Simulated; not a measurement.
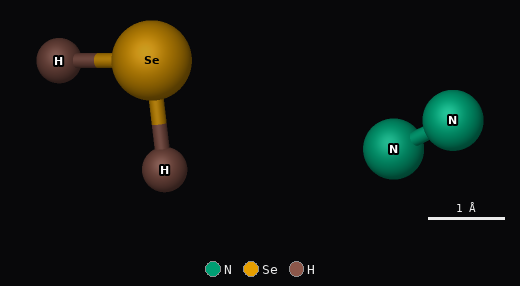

The input geometry (ball-and-stick view, seen at a tilt). Bond lengths as drawn: H–Se 1.47 Å and N–N 1.09 Å.

**Run report: N₂H₂Se, single-point calculation**

The run: single-point calculation of N₂H₂Se, SMILES N#N.[SeH2]. Method and program: RKS PBE0-D4/def2-TZVPPD.

The geometry: rigid move from PBE0-D4/def2-TZVP.

Input file:
```yaml
crystal:
  periodic: [false, false, false]
  atoms:
    - {symbol: N, position_ang: [0.000039, -0.367596, -2.092295]}
    - {symbol: N, position_ang: [0.453432, -0.125601, -3.052814]}
    - {symbol: Se, position_ang: [0.219961, 0.551329, 1.708896]}
    - {symbol: H, position_ang: [0.000337, 0.563072, 3.159518]}
    - {symbol: H, position_ang: [-0.784069, -0.501350, 1.528189]}
basis:
  gaussian: {orbitals: "def2-TZVPPD.json"}
hamiltonian: {xc: pbe0, dispersion: d4}
output: {orbitals: {seedname: orbitals}}
```

Hardware: 2 threads of Intel Xeon, 54 GiB of memory available, shared host.

Run as:
```bash
dft run in.yaml --threads 2 --pin off --events-out ev --progress --plain --max-ram 5222MiB
```

Output:
```
Functional definition: PBE0
  name "PBE0"
  cite "Adamo & Barone, J. Chem. Phys. 110, 6158 (1999) doi:10.1063/1.478522"
  cite "Perdew, Burke & Ernzerhof, Phys. Rev. Lett. 77, 3865 (1996) doi:10.1103/PhysRevLett.77.3865"
  parent pbe
  parameter a = 0.25
  parameter kappa = 0.804
  parameter beta = 0.06672455060314922
  exchange = (1 - a)*pbe_x(kappa = kappa, mu = beta*pi^2/3) + a*exact_x
  correlation = pbe_c(beta = beta)
929 factors; their error is unknown
mean field evaluation 1: about -68351.1351 eV, gradient 2.5e1 eV
mean field evaluation 2: about -68351.7793 eV, gradient 1.6e1 eV
mean field evaluation 4: about -68352.2744 eV, gradient 5.8e-1 eV
mean field evaluation 8: about -68352.5783 eV, gradient 3.5e-2 eV
mean field -68352.57831495 eV, -2511.9109220329 hartree, gradient 1.6e-5 eV, S^2 0.000000; 0 other end points of the search recorded, 0 dependent functions left out
reference -68352.57835314 eV, -2511.9109234363 hartree; 25, 25 occupied and 140, 140 virtual orbitals, 929 factors
Total energy: -68352.61676227 eV, -2511.9123349458 hartree
```

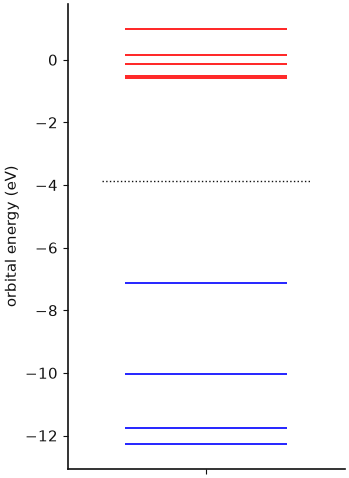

Orbital energies near the frontier; the dotted line parts filled from empty levels, and levels within 0.02 eV of each other stand side by side. Highest filled −7.12 eV, lowest empty −0.60 eV, 6.52 eV apart.

Summary:

| quantity | value |
| --- | --- |
| outcome | converged |
| total energy | −68352.6168 eV |
| mean-field energy | −68352.5784 eV |
| dispersion energy | −0.0384 eV |
| SCF solution under orbital rotations | stable |
| HOMO | −7.12 eV |
| LUMO | −0.60 eV |
| wall time | 1.7 s (CPU time 2.9 s) |
| peak memory | 0.37 GiB |
